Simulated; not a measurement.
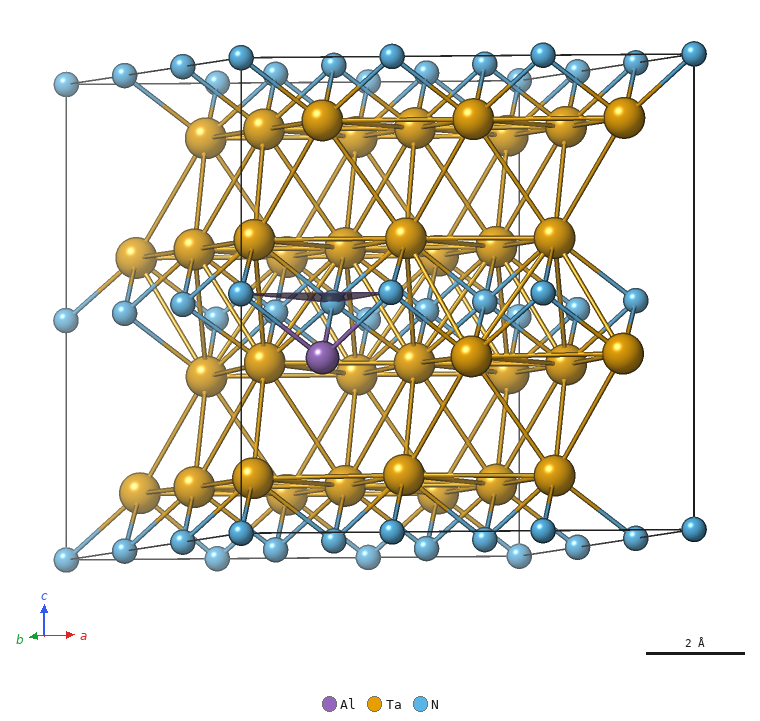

Fig. 1: The starting structure (polyhedral view of the cell of the calculation, seen at an oblique angle; polyhedra are completed across the faces of the cell).

## Run report: Ta35AlN18, geometry relaxation (part 1 of 3)

The run: geometry relaxation of Ta35AlN18 (defect cell, 54 atoms in the cell). Method and program: DFT PBE, scalar-relativistic, plane waves, PAW, spin-polarised.

The structure derives from a Materials Project entry.

**Input**
```yaml
crystal:
  lattice:
    - [9.338585, 0.0, 0.0]
    - [-4.669292, 8.087451, 0.0]
    - [0.0, 0.0, 9.739682]
  atoms:
    - { symbol: Al, position: [0.2236700582, 0.1139848076, 0.3738696889], spin: 0.5 }
    - { symbol: Ta, position: [0.222222, 0.111111, 0.872644] }
    - { symbol: Ta, position: [0.2219424415, 0.4396421379, 0.3810064034] }
    - { symbol: Ta, position: [0.222222, 0.444444, 0.872644] }
    - { symbol: Ta, position: [0.2237695004, 0.7775686505, 0.3714545275] }
    - { symbol: Ta, position: [0.222222, 0.777778, 0.872644] }
    - { symbol: Ta, position: [0.5516143585, 0.1115640742, 0.3737534199] }
    - { symbol: Ta, position: [0.555556, 0.111111, 0.872644] }
    - { symbol: Ta, position: [0.5548309652, 0.4450000577, 0.3784349312] }
    - { symbol: Ta, position: [0.555556, 0.444444, 0.872644] }
    - { symbol: Ta, position: [0.555556, 0.777778, 0.372644] }
    - { symbol: Ta, position: [0.555556, 0.777778, 0.872644] }
    - { symbol: Ta, position: [0.8873997101, 0.1146618026, 0.3769950007] }
    - { symbol: Ta, position: [0.888889, 0.111111, 0.872644] }
    - { symbol: Ta, position: [0.888889, 0.444444, 0.372644] }
    - { symbol: Ta, position: [0.888889, 0.444444, 0.872644] }
    - { symbol: Ta, position: [0.8863893332, 0.766078398, 0.3722634186] }
    - { symbol: Ta, position: [0.888889, 0.777778, 0.872644] }
    - { symbol: Ta, position: [0.113589876, 0.2263304897, 0.1274284528] }
    - { symbol: Ta, position: [0.1162292819, 0.2255139162, 0.6288064817] }
    - { symbol: Ta, position: [0.111111, 0.555556, 0.127356] }
    - { symbol: Ta, position: [0.111111, 0.555556, 0.627356] }
    - { symbol: Ta, position: [0.1181815838, 0.8849796665, 0.1329762205] }
    - { symbol: Ta, position: [0.1123100463, 0.890622092, 0.6281125141] }
    - { symbol: Ta, position: [0.4473712895, 0.2279335821, 0.131674491] }
    - { symbol: Ta, position: [0.4517878717, 0.2272212652, 0.6295131186] }
    - { symbol: Ta, position: [0.444444, 0.555556, 0.127356] }
    - { symbol: Ta, position: [0.444444, 0.555556, 0.627356] }
    - { symbol: Ta, position: [0.444444, 0.888889, 0.127356] }
    - { symbol: Ta, position: [0.444444, 0.888889, 0.627356] }
    - { symbol: Ta, position: [0.777778, 0.222222, 0.127356] }
    - { symbol: Ta, position: [0.777778, 0.222222, 0.627356] }
    - { symbol: Ta, position: [0.777778, 0.555556, 0.127356] }
    - { symbol: Ta, position: [0.777778, 0.555556, 0.627356] }
    - { symbol: Ta, position: [0.777778, 0.888889, 0.127356] }
    - { symbol: Ta, position: [0.777778, 0.888889, 0.627356] }
    - { symbol: "N", position: [0.0, 0.0, 0.0] }
    - { symbol: "N", position: [-0.0044741247, -0.0094887152, 0.5030454342], spin: 0.5 }
    - { symbol: "N", position: [0.0, 0.333333, 0.0] }
    - { symbol: "N", position: [0.0, 0.333333, 0.5] }
    - { symbol: "N", position: [0.0, 0.666667, 0.0] }
    - { symbol: "N", position: [0.0, 0.666667, 0.5] }
    - { symbol: "N", position: [0.333333, 0.0, 0.0] }
    - { symbol: "N", position: [0.3299903556, -0.0018744047, 0.5036544755], spin: 0.5 }
    - { symbol: "N", position: [0.333333, 0.333333, 0.0] }
    - { symbol: "N", position: [0.3276578032, 0.325002461, 0.5006440027], spin: 0.5 }
    - { symbol: "N", position: [0.333333, 0.666667, 0.0] }
    - { symbol: "N", position: [0.333333, 0.666667, 0.5] }
    - { symbol: "N", position: [0.666667, 0.0, 0.0] }
    - { symbol: "N", position: [0.666667, 0.0, 0.5] }
    - { symbol: "N", position: [0.666667, 0.333333, 0.0] }
    - { symbol: "N", position: [0.666667, 0.333333, 0.5] }
    - { symbol: "N", position: [0.666667, 0.666667, 0.0] }
    - { symbol: "N", position: [0.666667, 0.666667, 0.5] }
magnetization:
  spin_polarized: true
basis:
  ecutwfc: 420
  fft_grid_basis: typed
kpoints:
  mp_grid: { grid: [3, 3, 1] }
hamiltonian:
  xc: pbe
  pseudopotentials: { kind: paw }
scf:
  occupations: { method: gaussian, width: 0.05 }
output:
  forces: true
  stress: false
  eigenvalues: false
  bader: false
  write_density: false
  volumetric_format: npy
  populations: true
relax:
  adjacent_minimum: "off"
  max_steps: 30
  f_tol: 0.05
```

Run on 8 threads of AMD EPYC (Zen 5), 32 GiB of memory available, shared host.

Launch command:
```bash
dft run input.yaml --threads 8 --pin off --max-ram 16384MiB --backend cpu --events-out ev --progress --plain --runs-dir out
```

**Log**
```
settings of this run that can trade accuracy for cost: output.eigenvalues: false. Do not mix this run's numbers with those of runs without the same settings; the input reference describes each key
Engine: dft, x86_64-unknown-linux-gnu
Pseudopotentials: kind: paw
Pseudopotential: Al, paw, valence charge 3, recommended cutoff 420 eV (normal), Al.paw
Pseudopotential: Ta, paw, valence charge 13, recommended cutoff 420 eV (normal), Ta.paw
Pseudopotential: N, paw, valence charge 5, recommended cutoff 420 eV (normal), N.paw
Functional definition: PBE
  parameter kappa = 0.804
  parameter beta = 0.06672455060314922
  exchange = pbe_x(kappa = kappa, mu = beta*pi^2/3)
  correlation = pbe_c(beta = beta)
Crystal: 54 atoms, lattice volume = 735.593 Å³
Basis set: ecut = 420 eV, 14385 PW (Γ), exchange–correlation on 128×128×144 points (8 copies of the dense FFT grid, shifted against one another)
Bands: 330, of which v1, the nominal top of the filled ones, is band 274 counted from 1 (273 counted from 0)
Symmetry: 1 space group operations
Space group: P1 (ITA 1), of the structure as read, at distance tolerance 9.0e-5 Å
Magnetic group: BNS 1.1 (UNI 1), of the structure as read, at distance tolerance 9.0e-5 Å
k-points: 5 of 9 (time reversal used)
Non-local potential: Al, projectors of the file, l = 0: 2, l = 1: 2, l = 2: 1
Non-local potential: Ta, projectors of the file, l = 0: 3, l = 1: 2, l = 2: 2, l = 3: 1
Non-local potential: N, projectors of the file, l = 0: 2, l = 1: 2, l = 2: 1
PAW form: soft (Blöchl's): semilocal exchange-correlation on the pseudo side does not see the compensation charge
PAW one-centre angular grid: Al, 110 points (default); XC on 64 Gauss nodes
PAW one-centre angular grid: Ta, 590 points (default); XC on 64 Gauss nodes
PAW one-centre angular grid: N, 110 points (default); XC on 64 Gauss nodes
Initial density: superposition of atomic densities (chi_scale 0.1, normalization cell, long waves kept (reshape's long-wave potential 0.10 eV rms))
Starting moments: Σ|m| = 2 μB on 4 of 54 sites
Initial wavefunctions: pseudopotential atomic-orbital guess
Functional: x = pbe(κ = 0.804, μ = 0.2195149727645171), c = pbe(β = 0.06672455060314922)
SCF iter   1: F=—  HF=-355130.159597 eV  |F-HF|=—  |Δ(HF+E_count)|=         —  Δρ=3.20e-2 (↑3.20e-2 ↓2.76e-2)  dr2=7.53e1  dr2_m=2.42e-1  M=0.403 μB ∫|m|=0.586 μB  β_m=0.30  ethr=3.10e-3  ⟨swp⟩=5.0  Hψ=12097  notcnv=0  defer=133
Mixer restart at iter 1: flushing history
preconditioner: auto → Kerker (q_TF=auto, 2.598 Å⁻¹)  [metal: Δε(μ)=0.011 eV  Ē_g=7.547 eV  σ=0.050 eV  W_gap=0.13  n_scr=212 (ndim 8)  ℏωp=22.4 eV  f_vac=0.000  D(μ)=37.26/eV (n_scr^D=350)]
spin=Collinear: Kerker preconditioning applied to the charge; magnetization (m = ρ↑ − ρ↓) channel mixes plain (no charge-response kernel on spin).
SCF iter   2: F=—  HF=-355124.551174 eV  |F-HF|=—  |Δ(HF+E_count)|=    5.61e0  Δρ=2.29e-2 (↑2.29e-2 ↓2.08e-2)  dr2=4.32e1  dr2_m=1.50e-1  M=0.255 μB ∫|m|=0.443 μB  β_m=0.65  ethr=3.10e-3  ⟨swp⟩=2.0  Hψ=4235  notcnv=0  defer=469
SCF iter   3: F=—  HF=-355121.579017 eV  |F-HF|=—  |Δ(HF+E_count)|=    2.97e0  Δρ=5.51e-3 (↑5.40e-3 ↓5.51e-3)  dr2=2.84e0  dr2_m=2.58e-3  M=0.003 μB ∫|m|=0.103 μB  β_m=0.69  ethr=3.10e-3  ⟨swp⟩=3.0  Hψ=5123  notcnv=0  defer=469
SCF iter   4: F=—  HF=-355120.884892 eV  |F-HF|=—  |Δ(HF+E_count)|=   6.94e-1  Δρ=2.47e-3 (↑2.47e-3 ↓2.42e-3)  dr2=1.78e-1  dr2_m=3.19e-4  M=-0.010 μB ∫|m|=0.035 μB  β_m=0.73  ethr=5.18e-4  ⟨swp⟩=3.8  Hψ=5162  notcnv=0  defer=468
SCF iter   5: F=—  HF=-355120.948497 eV  |F-HF|=—  |Δ(HF+E_count)|=         —  Δρ=7.73e-4 (↑7.33e-4 ↓7.73e-4)  dr2=2.79e-2  dr2_m=8.49e-5  M=-0.003 μB ∫|m|=0.014 μB  β_m=0.73  ethr=3.25e-5  ⟨swp⟩=2.0  Hψ=4670  notcnv=0  defer=468
SCF iter   6: F=—  HF=-355120.958898 eV  |F-HF|=—  |Δ(HF+E_count)|=   1.04e-2  Δρ=3.38e-4 (↑3.21e-4 ↓3.38e-4)  dr2=4.16e-3  dr2_m=1.54e-5  M=-0.001 μB ∫|m|=0.006 μB  β_m=0.86  ethr=5.09e-6  ⟨swp⟩=2.0  Hψ=4470  notcnv=0  defer=468
SCF iter   7: F=—  HF=-355120.959742 eV  |F-HF|=—  |Δ(HF+E_count)|=   8.44e-4  Δρ=9.63e-5 (↑9.63e-5 ↓9.39e-5)  dr2=5.47e-4  dr2_m=1.16e-7  M=0.000 μB ∫|m|=0.001 μB  β_m=0.89  ethr=7.60e-7  ⟨swp⟩=2.0  Hψ=4592  notcnv=0  defer=468
SCF iter   8: F=—  HF=-355120.959737 eV  |F-HF|=—  |Δ(HF+E_count)|=   5.33e-6  Δρ=4.14e-5 (↑4.14e-5 ↓4.08e-5)  dr2=7.82e-5  dr2_m=2.23e-8  M=0.000 μB ∫|m|=0.001 μB  β_m=0.88  ethr=9.99e-8  ⟨swp⟩=2.0  Hψ=4632  notcnv=0  defer=468
SCF iter   9: F=-355120.959720 eV  HF=-355120.959725 eV  |F-HF|=4.83e-6  |Δ(HF+E_count)|=   1.13e-5  Δρ=1.06e-5 (↑1.06e-5 ↓1.04e-5)  dr2=6.02e-6  dr2_m=1.04e-9  M=0.000 μB ∫|m|=0.000 μB  ethr=1.14e-8  ⟨swp⟩=2.0  Hψ=8739  notcnv=0
WARN: the starting moments were not kept: the SCF closed with an absolute magnetisation of 1.6e-4 μB, where they sum to 2 μB in size (4 sites). That is at most 0.1 of that sum. Measured as dr2_m measures the in/out step, that magnetisation stands 3.6e-10 eV from none, at or under the dr2_threshold of 6.3e-5 eV: it is no larger than a step whose dr2_m would equal this threshold. The system may hold no moment; this SCF shows only that its start led to no more than that. To try another start: raise the starting moments (crystal.atoms[].spin, magnetization.per_species, magnetization.initial_magnetization, or on a non-collinear deck that types none of these the spinor_matrix: blocks that start its atoms; where the total moment is fixed, keep their sum and leave initial_magnetization as it is; typed ones take the place of any that the run laid by itself, positive ones on a crystal's lanthanoids without a Hubbard term where scf.initial_density.shell_occupations: [] is typed) or, if the notice of its spin-set hold's release reads "site moments contracting" or "site moments show no strong build", lengthen the hold (scf.mixing.spin_hold: { on: { confirm: 4 } }). Each may lead to a state that holds a moment. A second SCF, from the converged charge density, with the starting moments and any scf.initial_density.shell_occupations laid on it anew, would have followed, and was not run: the deck does not ask for one (magnetization.retry_lost_moments is false, the default). To let it run, set magnetization.retry_lost_moments: true and run the deck again, where that key's refused combinations let it; where memory then withholds it, that run's warning says so.
SCF 1 converged in 9 iterations: F = -355120.959720 eV  dr2 = 6.02e-6
  greatest PAW one-centre occupation: 0.999 electrons in one spin orbital (limit 2), on the Ta atom at site 2 (counted from 0), in its partial waves of l = 0
relax step   1: F+E_penalty+E_count = -355120.95972043 eV  Δ(F+E_penalty+E_count) = +0.000e0 eV  max|allowed force component| = 1.447e0 eV/Å  Δτ_max = 0.0000 Å  (9 SCF iters, dr2 threshold 6.25e-5 eV, accepted)
Initial density: handed on by an earlier stage of this run
Starting moments: Σ|m| = 2 μB on 4 of 54 sites; this step starts from the density that it was given
Initial wavefunctions: those handed on with the density
iter 1 solved again at ethr=5.64e-4 eV; its pass at ethr=3.10e-3 eV (dr2=3.09e0 eV) is discarded
SCF iter   1: F=—  HF=-355121.369201 eV  |F-HF|=—  |Δ(HF+E_count)|=         —  Δρ=5.73e-3 (↑5.73e-3 ↓5.59e-3)  dr2=3.15e0  dr2_m=1.08e-2  M=0.005 μB ∫|m|=0.066 μB  β_m=0.30  ethr=5.64e-4  ⟨swp⟩=1.2  Hψ=11388  notcnv=0  defer=460
preconditioner: auto → Resta (q_TF=auto, 2.598 Å⁻¹)  ε∞=9.6  [insulator: Δε(μ)=0.058 eV  Ē_g=7.658 eV  σ=0.050 eV  W_gap=0.59  n_scr=212 (ndim 8)  ℏωp=22.4 eV  f_vac=0.000  D(μ)=24.61/eV (n_scr^D=198)  ε∞_Penn≈9.6]
spin=Collinear: Resta preconditioning applied to the charge; magnetization (m = ρ↑ − ρ↓) channel mixes plain (no charge-response kernel on spin).
SCF iter   2: F=—  HF=-355121.107816 eV  |F-HF|=—  |Δ(HF+E_count)|=   2.61e-1  Δρ=3.53e-3 (↑3.53e-3 ↓3.40e-3)  dr2=6.96e-1  dr2_m=6.06e-3  M=0.002 μB ∫|m|=0.051 μB  β_m=0.44  ethr=5.64e-4  ⟨swp⟩=1.2  Hψ=3304  notcnv=0  defer=460
SCF iter   3: F=—  HF=-355121.007359 eV  |F-HF|=—  |Δ(HF+E_count)|=   1.00e-1  Δρ=1.58e-3 (↑1.58e-3 ↓1.54e-3)  dr2=1.05e-1  dr2_m=1.40e-3  M=0.001 μB ∫|m|=0.027 μB  β_m=0.61  ethr=1.27e-4  ⟨swp⟩=2.0  Hψ=4023  notcnv=0  defer=460
SCF iter   4: F=—  HF=-355120.986174 eV  |F-HF|=—  |Δ(HF+E_count)|=   2.12e-2  Δρ=4.23e-4 (↑4.19e-4 ↓4.23e-4)  dr2=2.95e-2  dr2_m=3.50e-5  M=0.000 μB ∫|m|=0.006 μB  β_m=0.55  ethr=1.92e-5  ⟨swp⟩=2.0  Hψ=4583  notcnv=0  defer=460
SCF iter   5: F=—  HF=-355120.984100 eV  |F-HF|=—  |Δ(HF+E_count)|=   2.07e-3  Δρ=1.70e-4 (↑1.70e-4 ↓1.70e-4)  dr2=8.70e-4  dr2_m=3.04e-6  M=0.000 μB ∫|m|=0.003 μB  β_m=0.69  ethr=5.39e-6  ⟨swp⟩=1.4  Hψ=3634  notcnv=0  defer=460
SCF iter   6: F=—  HF=-355120.984038 eV  |F-HF|=—  |Δ(HF+E_count)|=   6.19e-5  Δρ=6.46e-5 (↑6.46e-5 ↓6.43e-5)  dr2=2.42e-4  dr2_m=2.96e-7  M=0.000 μB ∫|m|=0.001 μB  β_m=0.69  ethr=1.59e-7  ⟨swp⟩=2.0  Hψ=4455  notcnv=0  defer=460
SCF iter   7: F=-355120.984001 eV  HF=-355120.984011 eV  |F-HF|=1.05e-5  |Δ(HF+E_count)|=   2.67e-5  Δρ=1.74e-5 (↑1.74e-5 ↓1.73e-5)  dr2=1.50e-5  dr2_m=5.59e-8  M=-0.000 μB ∫|m|=0.000 μB  ethr=1.82e-8  ⟨swp⟩=2.0  Hψ=9308  notcnv=0
the starting moments were not kept: the SCF closed with an absolute magnetisation of 4.9e-4 μB, where they sum to 2 μB in size (4 sites). That is at most 0.1 of that sum. Measured as dr2_m measures the in/out step, that magnetisation stands 3.7e-9 eV from none, at or under the dr2_threshold of 1.0e-4 eV: it is no larger than a step whose dr2_m would equal this threshold.
SCF 2 converged in 7 iterations: F = -355120.984001 eV  dr2 = 1.50e-5
  greatest PAW one-centre occupation: 0.999 electrons in one spin orbital (limit 2), on the Ta atom at site 22 (counted from 0), in its partial waves of l = 0
relax step   2: F+E_penalty+E_count = -355120.98400097 eV  Δ(F+E_penalty+E_count) = -2.428e-2 eV  max|allowed force component| = 1.633e0 eV/Å  Δτ_max = 0.1961 Å  (7 SCF iters, dr2 threshold 1.00e-4 eV, accepted)
SCF iter   1: F=—  HF=-355121.677346 eV  |F-HF|=—  |Δ(HF+E_count)|=         —  Δρ=3.27e-3 (↑3.27e-3 ↓3.19e-3)  dr2=7.33e-1  dr2_m=2.20e-3  M=0.000 μB ∫|m|=0.024 μB  β_m=0.30  ethr=2.18e-3  ⟨swp⟩=4.0  Hψ=5725  notcnv=0  defer=466
preconditioner: auto → Resta (q_TF=auto, 2.598 Å⁻¹)  ε∞=9.4  [insulator: Δε(μ)=0.057 eV  Ē_g=7.717 eV  σ=0.050 eV  W_gap=0.58  n_scr=212 (ndim 8)  ℏωp=22.4 eV  f_vac=0.000  D(μ)=25.01/eV (n_scr^D=198)  ε∞_Penn≈9.4]
spin=Collinear: Resta preconditioning applied to the charge; magnetization (m = ρ↑ − ρ↓) channel mixes plain (no charge-response kernel on spin).
SCF iter   2: F=—  HF=-355121.612132 eV  |F-HF|=—  |Δ(HF+E_count)|=   6.52e-2  Δρ=2.14e-3 (↑2.14e-3 ↓2.08e-3)  dr2=2.01e-1  dr2_m=1.23e-3  M=0.000 μB ∫|m|=0.018 μB  β_m=0.47  ethr=1.34e-4  ⟨swp⟩=2.5  Hψ=3833  notcnv=0  defer=466
SCF iter   3: F=—  HF=-355121.579176 eV  |F-HF|=—  |Δ(HF+E_count)|=   3.30e-2  Δρ=8.78e-4 (↑8.78e-4 ↓8.59e-4)  dr2=3.62e-2  dr2_m=2.25e-4  M=0.000 μB ∫|m|=0.008 μB  β_m=0.59  ethr=3.67e-5  ⟨swp⟩=2.0  Hψ=3914  notcnv=0  defer=470
SCF iter   4: F=—  HF=-355121.573273 eV  |F-HF|=—  |Δ(HF+E_count)|=   5.90e-3  Δρ=2.48e-4 (↑2.46e-4 ↓2.48e-4)  dr2=7.42e-3  dr2_m=7.64e-6  M=-0.000 μB ∫|m|=0.002 μB  β_m=0.55  ethr=6.60e-6  ⟨swp⟩=2.0  Hψ=4233  notcnv=0  defer=470
SCF iter   5: F=—  HF=-355121.572713 eV  |F-HF|=—  |Δ(HF+E_count)|=   5.61e-4  Δρ=1.02e-4 (↑1.02e-4 ↓1.02e-4)  dr2=2.61e-4  dr2_m=3.60e-7  M=-0.000 μB ∫|m|=0.001 μB  β_m=0.73  ethr=1.35e-6  ⟨swp⟩=2.0  Hψ=3412  notcnv=0  defer=470
SCF iter   6: F=-355121.572631 eV  HF=-355121.572702 eV  |F-HF|=7.08e-5  |Δ(HF+E_count)|=   1.07e-5  Δρ=3.53e-5 (↑3.53e-5 ↓3.53e-5)  dr2=8.64e-5  dr2_m=3.16e-8  M=-0.000 μB ∫|m|=0.000 μB  ethr=1.82e-8  ⟨swp⟩=2.1  Hψ=10408  notcnv=0
the starting moments were not kept: the SCF closed with an absolute magnetisation of 3.0e-4 μB, where they sum to 2 μB in size (4 sites). That is at most 0.1 of that sum. Measured as dr2_m measures the in/out step, that magnetisation stands 1.3e-9 eV from none, at or under the dr2_threshold of 1.0e-4 eV: it is no larger than a step whose dr2_m would equal this threshold.
SCF 3 converged in 6 iterations: F = -355121.572631 eV  dr2 = 8.64e-5
  greatest PAW one-centre occupation: 0.999 electrons in one spin orbital (limit 2), on the Ta atom at site 24 (counted from 0), in its partial waves of l = 0
relax step   3: F+E_penalty+E_count = -355121.57263119 eV  Δ(F+E_penalty+E_count) = -5.886e-1 eV  max|allowed force component| = 1.162e-1 eV/Å  Δτ_max = 0.0937 Å  (6 SCF iters, dr2 threshold 1.00e-4 eV, accepted)
```

Cost: the run behind this (54 atoms in its input) took 70 s of wall time on 8 threads of AMD EPYC 9R45 (Zen 5). The machine was shared, so the time is rough. The program was a development build.
